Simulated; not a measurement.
**EuGaCu: geometry relaxation (part 1 of 3)**

System: EuGaCu (6 atoms in the cell).
Method: DFT PBEsol, scalar-relativistic, plane waves, PAW, spin-polarised.

The structure derives from a Materials Project entry. Figures and captions count atoms from 1; the log counts them from 0 in places.

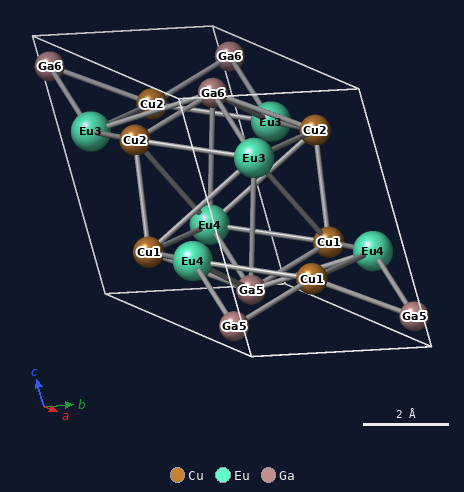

Figure 1. The input geometry (ball-and-stick view of the cell 2 times as large as that of the calculation, set on its symmetry axes, seen slightly off an axis; atoms are numbered from 1 in the order of the input). An atom can appear more than once, as a periodic image.

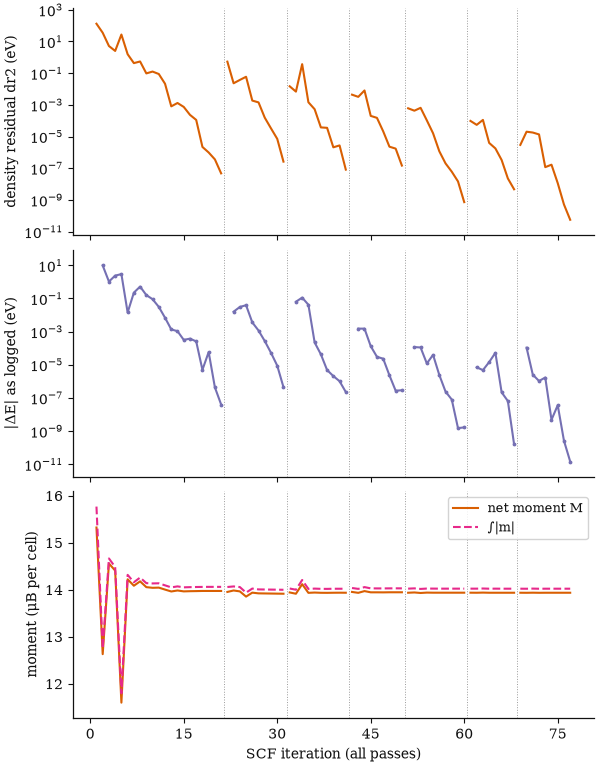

Figure 2. Convergence of the self-consistent field: density residual dr2, size of the energy change and magnetic moment against the SCF iteration. The dotted lines part the SCF passes of the relaxation: geometry steps, rejected trials and re-solves on a re-selected basis. The 7 passes take 8 to 21 iterations each, 77 in all. The net moment goes from 15.3 to 13.9 μB per cell, with excursions between 11.6 and 15.3 on the way.

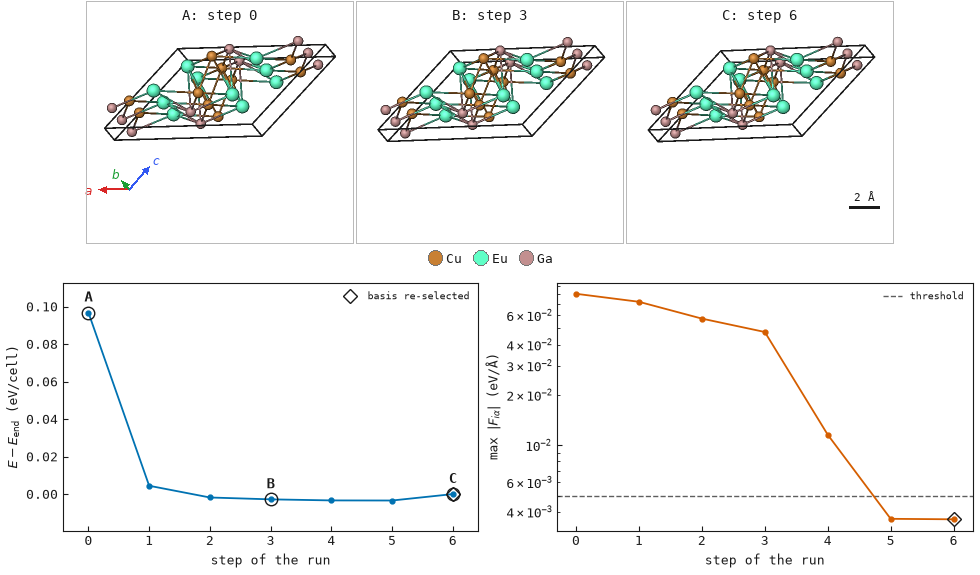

Figure 3. Frames of the relaxation (ball-and-stick view of the cell 2 times as large as that of the calculation, set on its symmetry axes, repeated 1 × 2 × 1, seen at an oblique angle) above the curves, on which the letters mark them (the first geometry is step 0 here and step 1 in the log).

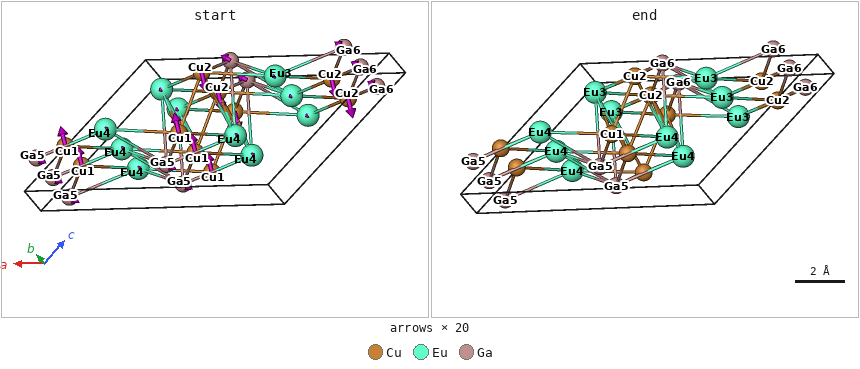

Figure 4. Before (left) and after (right) the relaxation, at one scale (ball-and-stick view of the cell 2 times as large as that of the calculation, set on its symmetry axes, repeated 1 × 2 × 1, seen at an oblique angle). The pink arrows give the displacements (without the part carried along by the change of the cell), magnified 20 times. Over 5 geometry steps the energy falls by 0.100 eV per cell of the calculation. The largest force component goes from 0.081 to 0.0036 eV/Å. Pressure: −3.60 GPa at the start and 0.00 GPa at the end. The largest moves relative to the cell, 0.045 Å, are those of Cu1 and Cu2. Largest moves by element: Cu 0.045 Å, Ga 0.024 Å, Eu 0.007 Å. The volume changes by −6.2 %, with a 10.233 → 9.992 Å (−2.4 %), b 4.510 → 4.407 Å (−2.3 %), c 7.423 → 7.355 Å (−0.9 %), β 133.2° → 133.7°. Among the contacts that change: Cu1–Eu3 3.388 → 3.272 Å, Cu1–Cu2 2.706 → 2.604 Å, Cu1–Eu4 3.101 → 3.003 Å, Eu3–Ga6 3.366 → 3.289 Å. The space group stays C2/m (No. 12). A last SCF at the same geometry on a re-selected plane-wave basis shifts the energy by +3.4 meV per cell of the calculation. (Atoms are counted from 1 in the order of the input.)

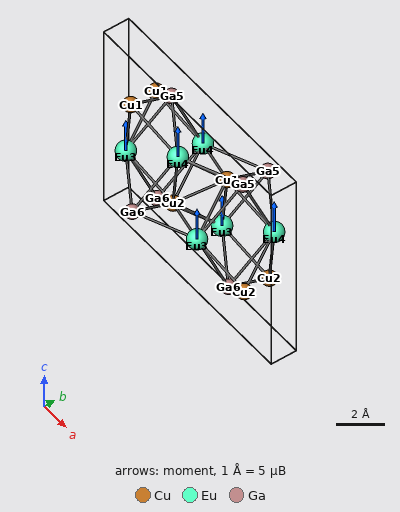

Figure 5. Magnetic moments of the sites as blue arrows (ball-and-stick view of the cell 2 times as large as that of the calculation, set on its symmetry axes, seen slightly off an axis; atoms are numbered from 1 in the order of the input); small moments hardly show. The run is collinear, so the axis drawn is arbitrary. Site moments: Eu3, Eu4 (6.65 μB). They are counted near the atoms and needn't add up to the moment of the cell.

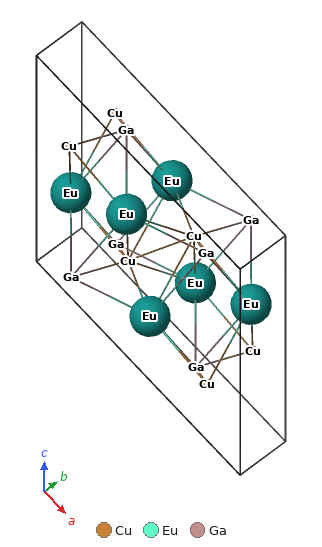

Figure 6. Isosurface of the magnetisation density (up minus down) at +1 e/Å³ (teal), seen slightly off an axis. Sticks mark near contacts. The outline is the cell set on symmetry axes. The cell of the calculation (6 atoms) carries 13.9 μB net. The fields are those of the smooth PAW valence density.

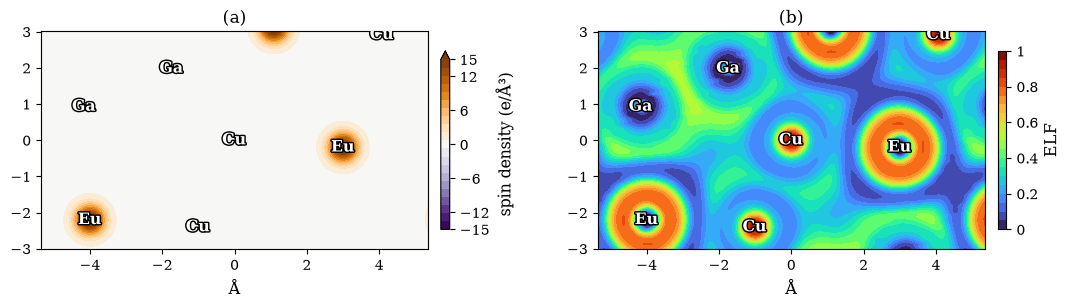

Figure 7. (a) spin density; (b) electron localisation function on the (010) plane of the conventional cell. The section cuts through Cu, Eu and Ga sites. Cu–Cu (2.60 Å): the ELF is about 0.30 at the midpoint; no localised pair between them. Ga–Ga (2.64 Å): the ELF is about 0.50 at the midpoint (no shared electron pair). Eu–Cu (3.00 Å): the ELF is about 0.15 at the midpoint; no shared electron pair. Ga–Cu (2.64 Å): the ELF is about 0.35 at the midpoint (no shared electron pair). Eu–Ga (3.14 Å): the ELF is about 0.20 at the midpoint (no shared electron pair). The strong features right at Cu, Eu and Ga lie inside the PAW spheres (semicore, d or f shells) and say nothing about bonding. The cell of the calculation (6 atoms) carries 13.9 μB net.

The input that produced these results follows, with the program's output.

Input file:
```yaml
crystal:
  lattice:
    - [5.11666482, -2.25495631, 0.0]
    - [5.11666482, 2.25495631, 0.0]
    - [-5.08571352, 0.0, 5.40657018]
  atoms:
    - { symbol: Cu, position: [0.43006453, 0.43006453, 0.26575086] }
    - { symbol: Cu, position: [0.56993547, 0.56993547, 0.73424914] }
    - { symbol: Eu, position: [0.24548744, 0.24548744, 0.68922282], spin: 7.34 }
    - { symbol: Eu, position: [0.75451256, 0.75451256, 0.31077718], spin: 7.34 }
    - { symbol: Ga, position: [0.93271608, 0.93271608, 0.10144398] }
    - { symbol: Ga, position: [0.06728392, 0.06728392, 0.89855602] }
basis:
  ecutwfc: 420
kpoints:
  mp_grid: { grid: [8, 8, 6] }
hamiltonian:
  xc: pbesol
scf:
  occupations: { method: gaussian, width: 0.05 }
  lower_state_search: "off"
output:
  forces: true
  stress: true
  eigenvalues: true
  populations: true
  hubbard: { sites: [{ species: Eu, l: f }] }
  write_density: true
  write_potential: true
  elf: true
  volumetric_format: npy
magnetization:
  spin_polarized: true
relax:
  adjacent_minimum: "off"
  f_tol: 0.005
  max_steps: 80
  cell: { stress_tol: 0.05 }
```

Launch command:
```bash
dft run input.yaml --threads 8 --pin off --max-ram 14336MiB --backend cpu --events-out ev --progress --plain --runs-dir out
```

The program's output:
```
Eu: projections on atomic orbitals take those of the free atom [Kr 4d10] 4f7 5s2 5p6 5d0 6s2, of charge +0.00 (hamiltonian.pseudopotentials.projection_atoms); the dataset's partial waves leave at most 1.0e-3 of an orbital's norm unspanned inside its sphere
Engine: dft, aarch64-unknown-linux-gnu
Pseudopotentials: kind: paw
Pseudopotential: Cu, paw, valence charge 19, recommended cutoff 420 eV (normal), Cu.paw
Pseudopotential: Eu, paw, valence charge 17, recommended cutoff 420 eV (normal), Eu.paw
Pseudopotential: Ga, paw, valence charge 13, recommended cutoff 420 eV (normal), Ga.paw
Functional definition: PBEsol
  exchange = pbesol_x
  correlation = pbesol_c
Crystal: 6 atoms, lattice volume = 124.760 Å³
Basis set: ecut = 420 eV, 2459 PW (Γ), exchange–correlation on 80×80×100 points (8 copies of the dense FFT grid, shifted against one another)
Bands: 68, of which v1, the nominal top of the filled ones, is band 49 counted from 1 (48 counted from 0)
Symmetry: 4 space group operations
Space group: C2/m (ITA 12), of the structure as read, at distance tolerance 5.0e-5 Å
Magnetic group: BNS 12.58 (UNI 65), of the structure as read, at distance tolerance 5.0e-5 Å
k-points: 114 of 384
Non-local potential: Cu, projectors of the file, l = 0: 3, l = 1: 2, l = 2: 3, l = 3: 1
Non-local potential: Eu, projectors of the file, l = 0: 3, l = 1: 2, l = 2: 2, l = 3: 3
Non-local potential: Ga, projectors of the file, l = 0: 2, l = 1: 2, l = 2: 3, l = 3: 1
PAW form: soft (Blöchl's): semilocal exchange-correlation on the pseudo side does not see the compensation charge
PAW frozen core: Cu, regenerated for the run's functional, and the local potential with it (the file was generated under x = pbe(κ = 0.804, μ = 0.2195149727645171), c = pbe(β = 0.06672455060314922))
PAW frozen core: Eu, regenerated for the run's functional, and the local potential with it (the file was generated under x = pbe(κ = 0.804, μ = 0.2195149727645171), c = pbe(β = 0.06672455060314922))
PAW frozen core: Ga, regenerated for the run's functional, and the local potential with it (the file was generated under x = pbe(κ = 0.804, μ = 0.2195149727645171), c = pbe(β = 0.06672455060314922))
PAW one-centre angular grid: Cu, 590 points (default); XC on 64 Gauss nodes
PAW one-centre angular grid: Eu, 590 points (default); XC on 64 Gauss nodes
PAW one-centre angular grid: Ga, 590 points (default); XC on 64 Gauss nodes
Initial density: superposition of atomic densities (chi_scale 0.1, normalization cell)
Starting moments: Σ|m| = 14.68 μB on 2 of 6 sites
Initial wavefunctions: pseudopotential atomic-orbital guess
Functional: x = pbesol(κ = 0.804, μ = 0.12345679012345678), c = pbesol(β = 0.046)
```

Time and hardware: the PBEsol cell relaxation behind this (6 atoms in its input) took 3 min (wall time) on 8 threads of Arm Neoverse V1, with a peak memory of 1.7 GiB. The host was shared, and the program was a development build.
